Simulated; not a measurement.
# CsPbCl3: a trigonal deformation path

Aim: for CsPbCl3, look for other minima along a trigonal path.

Computed with an electronic-structure code (DFT PBEsol, scalar-relativistic, plane waves, PAW, unless a step's input says otherwise).

## (1) Starting point

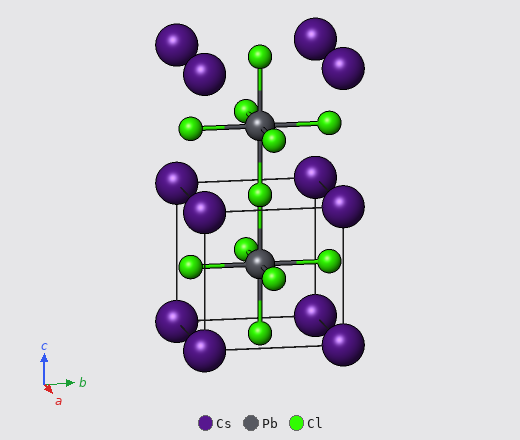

The starting structure, seen slightly off an axis (caesium purple, lead dark grey, chlorine green). 1×1×2 cells are drawn. Atoms on the faces are drawn again on the opposite ones.

Coordinates:

```
Cs Pb Cl
1.0
     5.60500    0.00000    0.00000
     0.00000    5.60500    0.00000
     0.00000    0.00000    5.60500
Cs Pb Cl
1 1 3
Direct
  0.00000 0.00000 0.00000
  0.50000 0.50000 0.50000
  0.00000 0.50000 0.50000
  0.50000 0.00000 0.50000
  0.50000 0.50000 0.00000
```

No relaxation comes first: the listed cell is the starting point.

## (2) Setting up a trigonal deformation path

At fixed volume and fractional coordinates, lengths along (0.577, 0.577, 0.577) are scaled against those across it; ρ is that ratio over its starting value.

## (3) At ρ = 0.500

The input, input.yaml:

```yaml
crystal:
  lattice:
    - [5.8848812372, -1.1769762474, -1.1769762474]
    - [-1.1769762474, 5.8848812372, -1.1769762474]
    - [-1.1769762474, -1.1769762474, 5.8848812372]
  atoms:
    - { symbol: Cs, position: [0.0, 0.0, 0.0] }
    - { symbol: Pb, position: [0.5, 0.5, 0.5] }
    - { symbol: Cl, position: [0.0, 0.5, 0.5] }
    - { symbol: Cl, position: [0.5, 0.0, 0.5] }
    - { symbol: Cl, position: [0.5, 0.5, 0.0] }
basis:
  ecutwfc: 420
kpoints:
  mp_grid: { grid: [6, 6, 6] }
hamiltonian:
  xc: pbesol
scf:
  occupations: { method: gaussian, width: 0.05 }
output:
  forces: true
  stress: true
  eigenvalues: true
```

Run with:

```console
$ dft run input.yaml --threads 1 --pin off --max-ram 2560MiB --backend cpu --events-out ev --progress --plain --runs-dir out
```

Output (excerpt; [...] marks lines left out):

```text
Warning: RAYON_NUM_THREADS=1 ignored (pool sized by the plan → 1); use --threads N
[...]
Pseudopotentials: kind: paw
Pseudopotential: Cs, paw, valence charge 9, recommended cutoff 420 eV (normal), Cs.paw
Pseudopotential: Pb, paw, valence charge 14, recommended cutoff 420 eV (normal), Pb.paw
Pseudopotential: Cl, paw, valence charge 7, recommended cutoff 420 eV (normal), Cl.paw
Functional definition: PBEsol
[...]
Crystal: 5 atoms, lattice volume = 176.087 Å³
Basis set: ecut = 420 eV, 3463 PW (Γ), exchange–correlation on 90×90×90 points (8 copies of the dense FFT grid, shifted against one another)
Bands: 27, of which v1, the nominal top of the filled ones, is band 22 counted from 1 (21 counted from 0)
Symmetry: 12 space group operations
Space group: R-3m (ITA 166), of the structure as read, at distance tolerance 5.6e-5 Å
k-points: 32 of 216
[...]
SCF iter   1: F=—  HF=-20527.829868 eV  |F-HF|=—  |Δ(HF+E_count)|=         —  Δρ=3.26e-3  dr2=2.62e-2  ethr=1.77e-3  ⟨swp⟩=9.2  Hψ=4945  notcnv=0
[...]
SCF iter   7: F=-20527.824331 eV  HF=-20527.824331 eV  |F-HF|=6.94e-9  |Δ(HF+E_count)|=   5.25e-7  Δρ=2.45e-6  dr2=9.40e-9  ethr=2.27e-10  ⟨swp⟩=10.5  Hψ=4516  notcnv=0
[...]
SCF converged after 7 iterations
Free energy (F): -20527.824331 eV
[...]
E sigma→0 (E₀):  -20527.824331 eV
Entropy (-TS):   -0.000000 eV (-0.000 meV/atom)
Fermi energy:    2.936016 eV
[...]
--- Forces (eV/Å), atoms counted from 1 ---
  atom   1  Cs     0.00000000     0.00000000    -0.00000000
  atom   2  Pb     0.00000000     0.00000000     0.00000000
  atom   3  Cl     0.00000000    -0.00000000     0.00000000
  atom   4  Cl    -0.00000000    -0.00000000    -0.00000000
  atom   5  Cl     0.00000000    -0.00000000     0.00000000
[...]
--- Stress (GPa, compression-positive) ---
       -0.695102       5.051333       5.051333
        5.051333      -0.695102       5.051333
        5.051333       5.051333      -0.695102
  P = ⅓ Tr σ = -0.6951 GPa (-6.951 kbar)
--- Band table (eV; the first three rows and the last of 32) ---
  k-point 0: bands = ["-18.3455", "-14.3008", "-14.2190", "-14.2190", "-13.9837", "-13.9837", "-10.6017", "-10.0108", "-10.0108", "-6.1304", "-4.9525", "-4.9525", "-4.5790", "-0.3996", "-0.3996", "1.0350", "1.1694", "1.4631", "1.4631", "2.2794", "2.7546", "2.7546", "7.0557", "7.5116", [...]
[...]
```

It took 9.9 s on 1 thread of Arm Neoverse V1, shared host; peak memory 0.47 GiB.

## (4) Point ρ = 2.000

Edit input.yaml of step 3 so:

```diff
@@ -2,5 +2,5 @@
   lattice:
-    - [5.8848812372, -1.1769762474, -1.1769762474]
-    - [-1.1769762474, 5.8848812372, -1.1769762474]
-    - [-1.1769762474, -1.1769762474, 5.8848812372]
+    - [5.9315885975, 1.4828971494, 1.4828971494]
+    - [1.4828971494, 5.9315885975, 1.4828971494]
+    - [1.4828971494, 1.4828971494, 5.9315885975]
   atoms:
```

Run with:

```console
$ dft run input.yaml --threads 1 --pin off --max-ram 2560MiB --backend cpu --events-out ev --progress --plain --runs-dir out
```

Output (excerpt; [...] marks lines left out):

```text
[...]
SCF converged after 7 iterations
Free energy (F): -20527.521303 eV
[...]
E sigma→0 (E₀):  -20527.521303 eV
Fermi energy:    4.208130 eV
[...]
--- Forces (eV/Å), atoms counted from 1 ---
  atom   1  Cs     0.00000000     0.00000000     0.00000000
  atom   2  Pb     0.00000000     0.00000000    -0.00000000
  atom   3  Cl     0.00000000     0.00000000    -0.00000000
  atom   4  Cl    -0.00000000     0.00000000     0.00000000
  atom   5  Cl     0.00000000     0.00000000     0.00000000
[...]
--- Stress (GPa, compression-positive) ---
        1.513466      -5.855215      -5.855215
       -5.855215       1.513466      -5.855215
       -5.855215      -5.855215       1.513466
  P = ⅓ Tr σ = 1.5135 GPa (15.135 kbar)
--- Band table (eV; the first three rows and the last of 32) ---
  k-point 0: bands = ["-16.3166", "-14.1256", "-14.1256", "-13.9842", "-13.9842", "-13.9397", "-10.5244", "-9.5983", "-9.5983", "-4.3635", "-3.7076", "-3.7076", "-3.4271", "-0.7937", "0.8137", "0.9670", "0.9670", "2.0661", "2.0661", "2.9354", "3.9684", "3.9684", "6.1486", "6.1486", [...]
[...]
```

Run time: 10 s. Hardware: 1 thread of Arm Neoverse V1, shared host; peak memory 0.48 GiB.

## (5) ρ = 0.710

Edit input.yaml of step 4 so:

```diff
@@ -2,5 +2,5 @@
   lattice:
-    - [5.9315885975, 1.4828971494, 1.4828971494]
-    - [1.4828971494, 5.9315885975, 1.4828971494]
-    - [1.4828971494, 1.4828971494, 5.9315885975]
+    - [5.6755009867, -0.607341434, -0.607341434]
+    - [-0.607341434, 5.6755009867, -0.607341434]
+    - [-0.607341434, -0.607341434, 5.6755009867]
   atoms:
```

Run with:

```console
$ dft run input.yaml --threads 1 --pin off --max-ram 2560MiB --backend cpu --events-out ev --progress --plain --runs-dir out
```

Output (excerpt; [...] marks lines left out):

```text
[...]
SCF converged after 6 iterations
Free energy (F): -20530.128366 eV
[...]
E sigma→0 (E₀):  -20530.128366 eV
Fermi energy:    3.926527 eV
[...]
--- Forces (eV/Å), atoms counted from 1 ---
  atom   1  Cs     0.00000000     0.00000000     0.00000000
  atom   2  Pb     0.00000000     0.00000000     0.00000000
  atom   3  Cl    -0.00000000     0.00000000     0.00000000
  atom   4  Cl     0.00000000    -0.00000000    -0.00000000
  atom   5  Cl    -0.00000000    -0.00000000    -0.00000000
[...]
--- Stress (GPa, compression-positive) ---
       -0.506007       1.499522       1.499522
        1.499522      -0.506007       1.499522
        1.499522       1.499522      -0.506007
  P = ⅓ Tr σ = -0.5060 GPa (-5.060 kbar)
--- Band table (eV; the first three rows and the last of 32) ---
  k-point 0: bands = ["-17.3854", "-13.1005", "-13.1005", "-13.0440", "-12.9287", "-12.9287", "-10.9894", "-10.2144", "-10.2144", "-4.4506", "-4.1479", "-4.1479", "-3.1968", "-0.7841", "-0.7841", "0.1143", "1.0777", "1.1892", "1.1892", "1.9731", "2.0998", "2.0998", "7.3825", "7.9210", [...]
[...]
```

Wall time 9.7 s (1 thread of Arm Neoverse V1, shared host); peak memory 0.46 GiB.

## (6) At ρ = 1.410

Edit input.yaml of step 5 so:

```diff
@@ -2,5 +2,5 @@
   lattice:
-    - [5.6755009867, -0.607341434, -0.607341434]
-    - [-0.607341434, 5.6755009867, -0.607341434]
-    - [-0.607341434, -0.607341434, 5.6755009867]
+    - [5.6815788331, 0.6831223817, 0.6831223817]
+    - [0.6831223817, 5.6815788331, 0.6831223817]
+    - [0.6831223817, 0.6831223817, 5.6815788331]
   atoms:
@@ -23 +23,5 @@
   eigenvalues: true
+  write_density: true
+  write_potential: true
+  elf: true
+  volumetric_format: npy
```

Run with:

```console
$ dft run input.yaml --threads 1 --pin off --max-ram 2560MiB --backend cpu --events-out ev --progress --plain --runs-dir out
```

Output (excerpt; [...] marks lines left out):

```text
Warning: RAYON_NUM_THREADS=1 ignored (pool sized by the plan → 1); use --threads N
[...]
[... 5 set-up lines as earlier in the session ...]
[...]
Crystal: 5 atoms, lattice volume = 176.087 Å³
Basis set: ecut = 420 eV, 3511 PW (Γ), exchange–correlation on 80×80×80 points (8 copies of the dense FFT grid, shifted against one another)
Bands: 27, of which v1, the nominal top of the filled ones, is band 22 counted from 1 (21 counted from 0)
[... 2 set-up lines as earlier in the session ...]
k-points: 32 of 216
[...]
SCF iter   1: F=—  HF=-20530.153214 eV  |F-HF|=—  |Δ(HF+E_count)|=         —  Δρ=3.34e-3  dr2=3.14e-2  ethr=1.77e-3  ⟨swp⟩=7.7  Hψ=4582  notcnv=0
[...]
SCF iter   6: F=-20530.143286 eV  HF=-20530.143286 eV  |F-HF|=4.91e-8  |Δ(HF+E_count)|=   2.09e-6  Δρ=2.85e-6  dr2=2.10e-8  ethr=2.27e-10  ⟨swp⟩=14.6  Hψ=7612  notcnv=0
[...]
SCF converged after 6 iterations
Free energy (F): -20530.143286 eV
[...]
E sigma→0 (E₀):  -20530.143286 eV
Fermi energy:    4.213404 eV
[...]
--- Forces (eV/Å), atoms counted from 1 ---
  atom   1  Cs     0.00000000     0.00000000     0.00000000
  atom   2  Pb     0.00000000     0.00000000    -0.00000000
  atom   3  Cl     0.00000000    -0.00000000    -0.00000000
  atom   4  Cl    -0.00000000    -0.00000000    -0.00000000
  atom   5  Cl    -0.00000000     0.00000000     0.00000000
[...]
--- Stress (GPa, compression-positive) ---
       -0.309535      -1.525199      -1.525199
       -1.525199      -0.309535      -1.525199
       -1.525199      -1.525199      -0.309535
  P = ⅓ Tr σ = -0.3095 GPa (-3.095 kbar)
--- Band table (eV; the first three rows and the last of 32) ---
[... band rows left out ...]
[...]
```

Run time: 13 s. Hardware: 1 thread of Arm Neoverse V1, shared host; peak memory 0.45 GiB.

Axes a, b and c in the maps are those of this run's conventional cell (a, b, c = 7.069, 7.069, 12.207 Å).

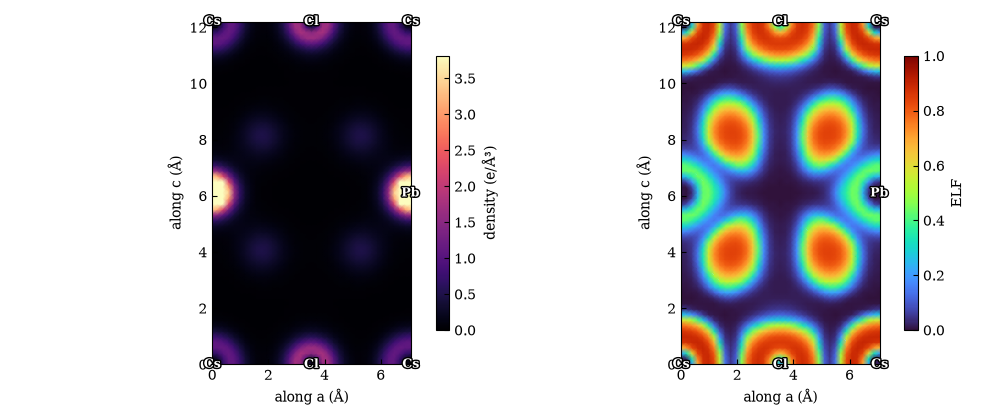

Density (left) and ELF (right) in a lattice plane of the grid's cell (edges 7.07 and 12.21 Å, at 0.000 of the third edge), which holds Cs and Pb and Cl. Only atoms in the plane are labelled; the density scale stops at 3.81 e/Å³. Both are smooth fields of the valence electrons: close to the nuclei they are not physical.

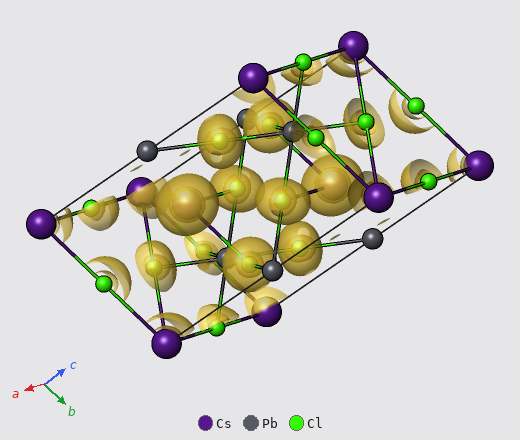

Surface of ELF = 0.83, drawn in one cell.

Maxima of ELF outside the ion cores: 0.89 in the shell around Cl, 0.8 Å from Cl.

## (7) At ρ = 0.600

Edit input.yaml of step 6 so:

```diff
@@ -2,5 +2,5 @@
   lattice:
-    - [5.6815788331, 0.6831223817, 0.6831223817]
-    - [0.6831223817, 5.6815788331, 0.6831223817]
-    - [0.6831223817, 0.6831223817, 5.6815788331]
+    - [5.7594006807, -0.8860616432, -0.8860616432]
+    - [-0.8860616432, 5.7594006807, -0.8860616432]
+    - [-0.8860616432, -0.8860616432, 5.7594006807]
   atoms:
@@ -23,5 +23 @@
   eigenvalues: true
-  write_density: true
-  write_potential: true
-  elf: true
-  volumetric_format: npy
```

Run with:

```console
$ dft run input.yaml --threads 1 --pin off --max-ram 2560MiB --backend cpu --events-out ev --progress --plain --runs-dir out
```

Output (excerpt; [...] marks lines left out):

```text
[...]
SCF converged after 6 iterations
Free energy (F): -20529.350700 eV
[...]
E sigma→0 (E₀):  -20529.350700 eV
Fermi energy:    3.243324 eV
[...]
--- Forces (eV/Å), atoms counted from 1 ---
  atom   1  Cs    -0.00000000    -0.00000000    -0.00000000
  atom   2  Pb     0.00000000     0.00000000     0.00000000
  atom   3  Cl     0.00000000     0.00000000    -0.00000000
  atom   4  Cl     0.00000000    -0.00000000    -0.00000000
  atom   5  Cl    -0.00000000     0.00000000    -0.00000000
[...]
--- Stress (GPa, compression-positive) ---
       -0.943342       2.787916       2.787916
        2.787916      -0.943342       2.787916
        2.787916       2.787916      -0.943342
  P = ⅓ Tr σ = -0.9433 GPa (-9.433 kbar)
--- Band table (eV; the first three rows and the last of 32) ---
  k-point 0: bands = ["-17.6477", "-13.5870", "-13.5450", "-13.5450", "-13.3856", "-13.3856", "-10.8277", "-10.1421", "-10.1421", "-4.9977", "-4.3831", "-4.3831", "-3.7934", "-0.6598", "-0.6598", "0.6582", "1.0185", "1.2719", "1.2719", "2.1244", "2.4630", "2.4630", "7.0856", "7.5198", [...]
[...]
```

Run time: 9.2 s. Hardware: 1 thread of Arm Neoverse V1, shared host; peak memory 0.46 GiB.

## (8) Point ρ = 0.850

Edit input.yaml of step 7 so:

```diff
@@ -2,5 +2,5 @@
   lattice:
-    - [5.7594006807, -0.8860616432, -0.8860616432]
-    - [-0.8860616432, 5.7594006807, -0.8860616432]
-    - [-0.8860616432, -0.8860616432, 5.7594006807]
+    - [5.6211638805, -0.2958507306, -0.2958507306]
+    - [-0.2958507306, 5.6211638805, -0.2958507306]
+    - [-0.2958507306, -0.2958507306, 5.6211638805]
   atoms:
@@ -23 +23,5 @@
   eigenvalues: true
+  write_density: true
+  write_potential: true
+  elf: true
+  volumetric_format: npy
```

Run with:

```console
$ dft run input.yaml --threads 1 --pin off --max-ram 2560MiB --backend cpu --events-out ev --progress --plain --runs-dir out
```

Output:

```text
[... 35 lines left out ...]
SCF 1 converged in 6 iterations: F = -20530.525864 eV  dr2 = 7.83e-9
SCF converged after 6 iterations
Free energy (F): -20530.525864 eV
Harris-Foulkes:  -20530.525864 eV  (|F-HF|=1.55e-8)
Internal energy: -20530.525864 eV  (E = F + TS)
E sigma→0 (E₀):  -20530.525864 eV
Fermi energy:    4.561765 eV
--- Per-component energies (eV) ---
  E_band       = -238.182299
  E_kinetic    = 911.244792
  E_local      = -2663.943601  (includes V_loc(G=0)·N_el)
  E_nonlocal   = 470.238050
  E_hartree    = 1005.541488
  E_xc         = -710.319410
  E_vxc        = -623.497645  (∫ρ·V_xc dr)
  E_paw        = -17161.248701  (= ΣΔE_a)
  E_vpaw       = -343.307869  (= ΣTr[D̂ρ^β])
  E_aug_tail   = 0.000331  (compensation charges beyond the density's cutoff)
  E_ewald      = -2382.480387
  E_core_change = 0.441573  (= ΣΔE_core)
  E_smearing   = -0.000000  (= −TS)
  E_closure    = 0.000000  (closes the sum)
  Σ components = -20530.525864   (vs F -20530.525864, Δ=0.00e0)
--- Forces (eV/Å), atoms counted from 1 ---
  atom   1  Cs     0.00000000     0.00000000    -0.00000000
  atom   2  Pb    -0.00000000     0.00000000    -0.00000000
  atom   3  Cl    -0.00000000    -0.00000000     0.00000000
  atom   4  Cl    -0.00000000     0.00000000    -0.00000000
  atom   5  Cl     0.00000000    -0.00000000    -0.00000000
  max |Σ_I F_I| component: 3.92e-29 eV/Å
--- Stress (GPa, compression-positive) ---
        0.007523       0.573872       0.573872
        0.573872       0.007523       0.573872
        0.573872       0.573872       0.007523
  P = ⅓ Tr σ = 0.0075 GPa (0.075 kbar)
--- Band table (eV; the first three rows and the last of 32) ---
  k-point 0: bands = ["-17.3220", "-12.8378", "-12.8378", "-12.6528", "-12.6033", "-12.6033", "-11.0995", "-10.2363", "-10.2363", "-4.1928", "-4.0898", "-4.0898", "-2.7861", "-0.7922", "-0.7922", "-0.3760", "1.2106", "1.2485", "1.2485", "1.7021", "1.7021", "1.7468", "7.2581", "8.1505", "8.1505", "8.8394", "9.1267"]
  k-point 1: bands = ["-17.3214", "-12.8378", "-12.8152", "-12.6526", "-12.6036", "-12.6032", "-11.0662", "-10.3124", "-10.2361", "-4.1795", "-4.0898", "-4.0823", "-3.1043", "-0.7703", "-0.5559", "-0.0525", "1.2071", "1.2214", "1.2561", "1.6337", "1.6769", "1.7106", "7.5009", "8.2838", "8.3268", "8.6059", "9.2470"]
  k-point 2: bands = ["-17.3202", "-12.8377", "-12.7695", "-12.6516", "-12.6043", "-12.6029", "-10.9629", "-10.5029", "-10.2356", "-4.1567", "-4.0889", "-4.0672", "-3.5143", "-0.7247", "-0.4989", "0.6535", "1.1577", "1.2330", "1.3307", "1.4752", "1.6753", "1.8210", "7.3450", "8.3208", "8.7142", "8.8057", "8.9402"]
  k-point 31: bands = ["-17.3167", "-12.6847", "-12.6847", "-12.6514", "-12.6027", "-12.6027", "-10.7119", "-10.7119", "-10.5628", "-5.1375", "-4.1730", "-4.1530", "-4.1530", "0.7449", "0.7449", "0.9585", "1.2124", "1.2124", "1.9108", "1.9108", "1.9357", "3.8589", "5.2647", "5.9500", "5.9500", "9.0707", "9.3554"]
```

Run time: 12 s. Hardware: 1 thread of Arm Neoverse V1, shared host; peak memory 0.45 GiB.

The maps below are laid out on this run's own conventional cell (a, b, c = 8.368, 8.368, 8.711 Å).

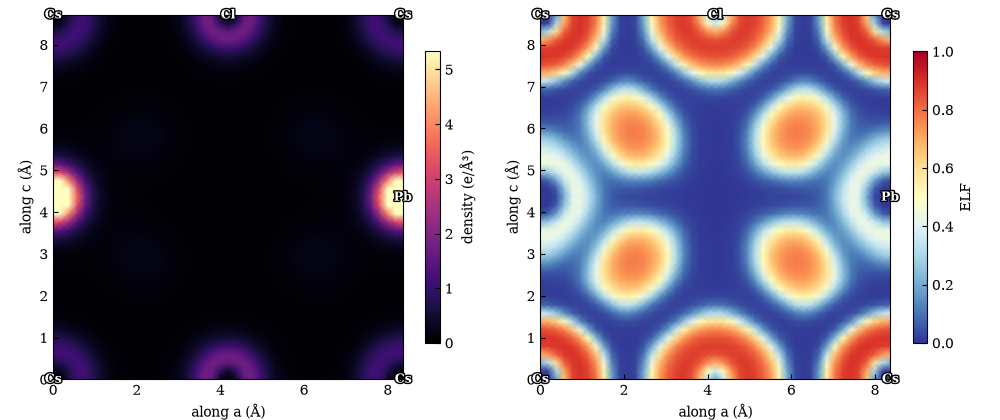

Density (left) and ELF (right) in a lattice plane of the grid's cell (edges 8.37 and 8.71 Å, at 0.000 of the third edge), which holds Cs and Pb and Cl. Only atoms in the plane are labelled; the density scale stops at 5.33 e/Å³. Both are smooth fields of the valence electrons: close to the nuclei they are not physical.

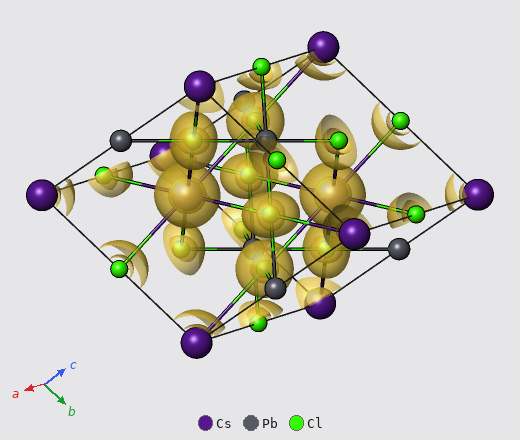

Surface of ELF = 0.83, drawn in one cell.

The highest ELF values outside the cores: 0.89 in the shell around Cl, 0.8 Å from Cl.

## (9) At ρ = 1.200

Edit input.yaml of step 8 so:

```diff
@@ -2,5 +2,5 @@
   lattice:
-    - [5.6211638805, -0.2958507306, -0.2958507306]
-    - [-0.2958507306, 5.6211638805, -0.2958507306]
-    - [-0.2958507306, -0.2958507306, 5.6211638805]
+    - [5.626140738, 0.3516337961, 0.3516337961]
+    - [0.3516337961, 5.626140738, 0.3516337961]
+    - [0.3516337961, 0.3516337961, 5.626140738]
   atoms:
@@ -23,5 +23 @@
   eigenvalues: true
-  write_density: true
-  write_potential: true
-  elf: true
-  volumetric_format: npy
```

Run with:

```console
$ dft run input.yaml --threads 1 --pin off --max-ram 2560MiB --backend cpu --events-out ev --progress --plain --runs-dir out
```

Output (excerpt; [...] marks lines left out):

```text
Warning: RAYON_NUM_THREADS=1 ignored (pool sized by the plan → 1); use --threads N
[...]
[... 5 set-up lines as earlier in the session ...]
[...]
Crystal: 5 atoms, lattice volume = 176.087 Å³
Basis set: ecut = 420 eV, 3439 PW (Γ), exchange–correlation on 80×80×80 points (8 copies of the dense FFT grid, shifted against one another)
Bands: 27, of which v1, the nominal top of the filled ones, is band 22 counted from 1 (21 counted from 0)
[... 2 set-up lines as earlier in the session ...]
k-points: 32 of 216
[...]
SCF iter   1: F=—  HF=-20530.515142 eV  |F-HF|=—  |Δ(HF+E_count)|=         —  Δρ=3.17e-3  dr2=2.78e-2  ethr=1.77e-3  ⟨swp⟩=7.4  Hψ=4528  notcnv=0
[...]
SCF iter   6: F=-20530.506224 eV  HF=-20530.506224 eV  |F-HF|=1.70e-8  |Δ(HF+E_count)|=   1.25e-6  Δρ=1.98e-6  dr2=1.02e-8  ethr=2.27e-10  ⟨swp⟩=10.4  Hψ=4518  notcnv=0
[...]
SCF converged after 6 iterations
Free energy (F): -20530.506224 eV
[...]
E sigma→0 (E₀):  -20530.506224 eV
Fermi energy:    4.647632 eV
[...]
--- Forces (eV/Å), atoms counted from 1 ---
  atom   1  Cs     0.00000000     0.00000000     0.00000000
  atom   2  Pb    -0.00000000    -0.00000000     0.00000000
  atom   3  Cl     0.00000000    -0.00000000     0.00000000
  atom   4  Cl     0.00000000     0.00000000    -0.00000000
  atom   5  Cl     0.00000000     0.00000000    -0.00000000
[...]
--- Stress (GPa, compression-positive) ---
       -0.012418      -0.614245      -0.614245
       -0.614245      -0.012418      -0.614245
       -0.614245      -0.614245      -0.012418
  P = ⅓ Tr σ = -0.0124 GPa (-0.124 kbar)
--- Band table (eV; the first three rows and the last of 32) ---
[... band rows left out ...]
[...]
```

It took 9.2 s on 1 thread of Arm Neoverse V1, shared host; peak memory 0.46 GiB.

(Continued in part 2 of 2.)
